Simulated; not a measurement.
# Infrared spectrum of BaS from first principles

BaS (space group Fm3̄m, No. 225), a = 6.425 Å. Zone-centre modes computed with r²SCAN by linear response (a plane-wave cutoff of 500 eV and 8 × 8 × 8 k-points), at the computed lattice constants. Each line is drawn with a width of 4 cm⁻¹, chosen for the plot; the lines are those of transverse modes, and the longitudinal ones of polar modes lie higher.

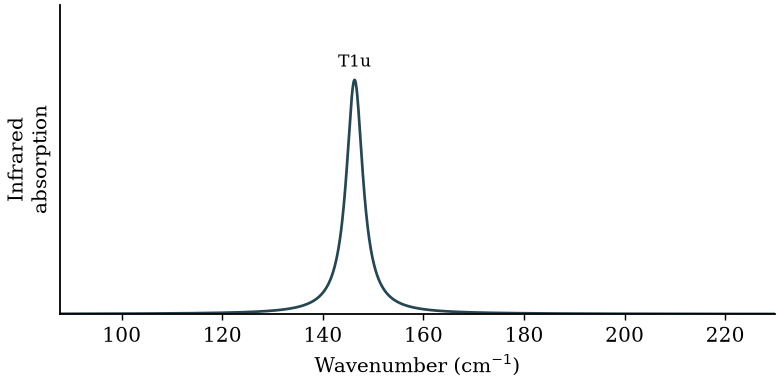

With two atoms in the primitive cell there are 3 optical modes. The two transverse ones lie at 146.3 cm⁻¹; the longitudinal one is lifted by its electric field. The vibrations raise the dielectric constant from 4.38 (electrons alone) to 13.10. By the Lyddane–Sachs–Teller relation the longitudinal partner of the single infrared mode then lies at 253 cm⁻¹.

Cost of the run (DFPT phonons, r2SCAN, BaS, 2 atoms, k-mesh 8×8×8, cutoff 500 eV): 96 s of wall time on 4 threads of Intel Xeon at 2.50GHz (Skylake/Cascade Lake), shared host.
